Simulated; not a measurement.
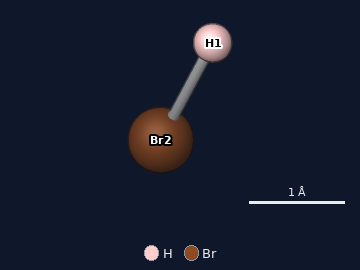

Figure 1. The input geometry (ball-and-stick view, seen at an oblique angle; atoms are numbered from 1 in the order of the input). Bond lengths as drawn: Br–H 1.42 Å.

**Geometry relaxation, with input and output: HBr**

HBr, computed with RKS PBE0-D4/def2-TZVP.

Figures and captions count atoms from 1; the log counts them from 0 in places.

## Input
```yaml
crystal:
  periodic: [false, false, false]
  atoms:
    - {symbol: H, position_ang: [1.651834, 2.083613, -0.180207]}
    - {symbol: Br, position_ang: [2.040591, 0.835871, 0.378198]}
basis:
  gaussian: {orbitals: def2-TZVP}
hamiltonian: {xc: pbe0, dispersion: d4}
relax: {f_tol: 0.005, max_steps: 200}
```

Command:
```bash
dft run in.yaml --threads 4 --pin off --events-out ev --progress --plain --max-ram 9574MiB
```

## Output
```
Functional definition: PBE0
  name "PBE0"
  cite "Adamo & Barone, J. Chem. Phys. 110, 6158 (1999) doi:10.1063/1.478522"
  cite "Perdew, Burke & Ernzerhof, Phys. Rev. Lett. 77, 3865 (1996) doi:10.1103/PhysRevLett.77.3865"
  parent pbe
  parameter a = 0.25
  parameter kappa = 0.804
  parameter beta = 0.06672455060314922
  exchange = (1 - a)*pbe_x(kappa = kappa, mu = beta*pi^2/3) + a*exact_x
  correlation = pbe_c(beta = beta)
457 factors; their error is unknown
mean field evaluation 1: about -70054.0305 eV, gradient 6.5e0 eV
mean field evaluation 2: about -70054.0966 eV, gradient 3.5e0 eV
mean field evaluation 4: about -70054.1324 eV, gradient 7.0e-2 eV
mean field evaluation 8: about -70054.5728 eV, gradient 7.9e-3 eV
mean field -70054.57277642 eV, -2574.4580648385 hartree, gradient 2.1e-5 eV, S^2 0.000000; 0 other end points of the search recorded, 0 dependent functions left out
the calculation of the forces begins
reference -70054.57279370 eV, -2574.4580654734 hartree; 18, 18 occupied and 36, 36 virtual orbitals, 457 factors
relax step   1: F+E_penalty+E_count = -70054.57829596 eV  Δ(F+E_penalty+E_count) = +0.000e0 eV  max|allowed force component| = 1.487e-2 eV/Å  Δτ_max = 0.0000 Å  (23 SCF iters, accepted)
these checks for a lower state are left out or cut short: starts, cluster_reference, orbital_swaps, neighbouring_geometries, increment
457 factors; their error is unknown
mean field evaluation 16: about -70054.1322 eV, gradient 1.2e-4 eV
mean field -70054.57278194 eV, -2574.4580650413 hartree, gradient 9.1e-6 eV, S^2 0.000000; 0 other end points of the search recorded, 0 dependent functions left out
the calculation of the forces begins
reference -70054.57279921 eV, -2574.4580656762 hartree; 18, 18 occupied and 36, 36 virtual orbitals, 457 factors
relax step   2: F+E_penalty+E_count = -70054.57830130 eV  Δ(F+E_penalty+E_count) = -5.340e-6 eV  max|allowed force component| = 2.706e-3 eV/Å  Δτ_max = 0.0003 Å  (29 SCF iters, accepted)
457 factors; their error is unknown
mean field evaluation 32: about -70054.1288 eV, gradient 1.6e0 eV
mean field -70054.57278194 eV, -2574.4580650413 hartree, gradient 9.1e-6 eV, S^2 0.000000; 1 other end points of the search recorded, 0 dependent functions left out
the calculation of the forces begins
reference -70054.57279921 eV, -2574.4580656762 hartree; 18, 18 occupied and 36, 36 virtual orbitals, 457 factors
Total energy: -70054.57831857 eV, -2574.4582685089 hartree
Atom 0 at     1.651907     2.083379    -0.180102 Å, force     0.000843    -0.002706     0.001211 eV/Å
Atom 1 at     2.040518     0.836105     0.378093 Å, force    -0.000843     0.002706    -0.001211 eV/Å
Dipole moment:    -0.054258     0.174144    -0.077935 e Å
```

## Trajectory as extended XYZ (Å, eV, eV/Å), 2 frames, from step=1 to step=2
```
2
Properties=species:S:1:pos:R:3:forces:R:3 step=1 energy=-70054.57830
H     1.6518    2.0836   -0.1802    0.0046  -0.0149   0.0067
Br    2.0406    0.8359    0.3782   -0.0046   0.0149  -0.0067
2
Properties=species:S:1:pos:R:3:forces:R:3 step=2 energy=-70054.57830
H     1.6519    2.0834   -0.1801    0.0008  -0.0027   0.0012
Br    2.0405    0.8361    0.3781   -0.0008   0.0027  -0.0012
```

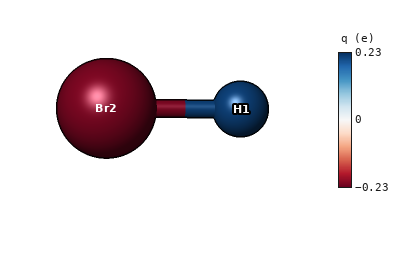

Figure 2. Mulliken charges, as the colour of each atom (ball-and-stick view, seen on its broad side; atoms are numbered from 1 in the order of the input). By element: H +0.22 and Br −0.22 e.

## Results in brief

```csv
quantity,value
outcome,converged
total energy,−70054.5783 eV
mean-field energy,−70054.5728 eV
dispersion energy,−0.0055 eV
SCF solution under orbital rotations,stable
largest force (length of the vector) at the end,0.003 eV/Å
dipole moment,0.95 D
hardware,"4 threads of Arm Neoverse V2, 23 GiB of memory available, shared host"
wall time,0.65 s (CPU time 1.9 s)
peak memory,0.39 GiB
```
